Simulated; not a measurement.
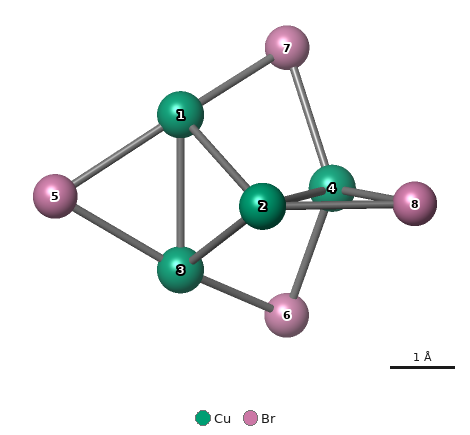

*The structure as given in the input (ball-and-stick view, seen on its broad side; atoms are numbered from 1 in the order of the input). Sticks mark near contacts.*

**Cu4Br4 (charge +1): single-point calculation**

Cu4Br4, charge +1, multiplicity 4, computed with UHF/STO-3G.

The geometry comes from this level: PBE-D4/def2-SVP.

The input:
```yaml
crystal:
  periodic: [false, false, false]
  atoms:
    - {symbol: Cu, position_ang: [1.085451, 0.693219, 1.029857]}
    - {symbol: Cu, position_ang: [-1.403360, 0.801133, 0.623604]}
    - {symbol: Cu, position_ang: [0.252916, 1.026998, -1.265429]}
    - {symbol: Cu, position_ang: [-0.291009, -1.395278, -0.098530]}
    - {symbol: Br, position_ang: [1.386305, 2.779866, -0.097758]}
    - {symbol: Br, position_ang: [0.033696, -0.994783, -2.438127]}
    - {symbol: Br, position_ang: [1.462152, -1.569848, 1.525664]}
    - {symbol: Br, position_ang: [-2.526150, -1.341317, 0.720718]}
basis:
  gaussian: {orbitals: STO-3G}
total_charge: 1
magnetization: {spin_polarized: true, initial_magnetization: 3}
hamiltonian: {xc: hf}
scf: {omitted_lower_state_checks: [starts]}
output: {orbitals: {seedname: orbitals}}
```

Hardware: 4 threads of Arm Neoverse V1, 23 GiB of memory available, shared host.

Launch command:
```bash
dft run in.yaml --threads 4 --pin off --events-out ev --progress --plain --max-ram 6963MiB
```

What the program printed:
```
Functional definition: HF
  name "HF"
  cite "Fock, Z. Phys. 61, 126 (1930) doi:10.1007/BF01340294"
  parent pbe
  exchange = exact_x
  correlation = 0
these checks for a lower state are left out or cut short: starts
1349 factors; integrals over basis functions are off by at most 4.6e-4 eV
mean field evaluation 1: about -452997.8497 eV, gradient 2.2e2 eV
mean field evaluation 2: about -452998.4005 eV, gradient 2.2e2 eV
mean field evaluation 4: about -453179.9554 eV, gradient 1.5e2 eV
mean field evaluation 8: about -453231.1145 eV, gradient 1.0e2 eV
mean field evaluation 16: about -453363.1872 eV, gradient 1.1e0 eV
mean field evaluation 32: about -453363.4788 eV, gradient 5.9e-5 eV
mean field -453363.47883337 eV, -16660.8005463234 hartree, gradient 2.8e-6 eV, S^2 7.740133; 0 other end points of the search recorded, 0 dependent functions left out
reference -453363.47883337 eV, -16660.8005463234 hartree; 129, 126 occupied and 15, 18 virtual orbitals, 1349 factors
Total energy: -453363.47883337 eV, -16660.8005463234 hartree
Checks for a lower state left out: starts
```

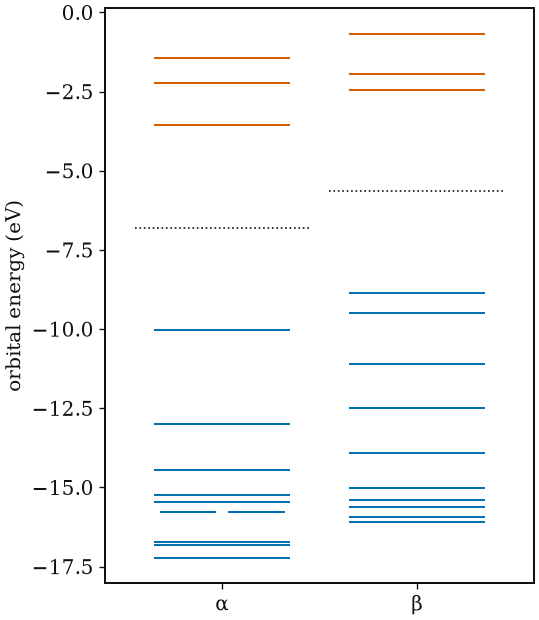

*Orbital energies near the frontier for α and β spins; the dotted line parts filled from empty levels, and levels within 0.02 eV of each other stand side by side.*

α: highest filled −10.04 eV, lowest empty −3.56 eV, 6.48 eV apart; β: highest filled −8.87 eV, lowest empty −2.44 eV, 6.43 eV apart.

Key numbers:

- outcome: converged
- total energy: −453363.4788 eV
- ⟨S²⟩: 7.740
- SCF solution under orbital rotations: stable
- HOMO (either spin): −8.87 eV
- LUMO (either spin): −3.56 eV
- wall time: 2.7 min (CPU time 11 min)
- peak memory: 2.5 GiB

Remarks:

⟨S²⟩ is 7.74 against 3.75 for a pure state: the solution is spin-contaminated.
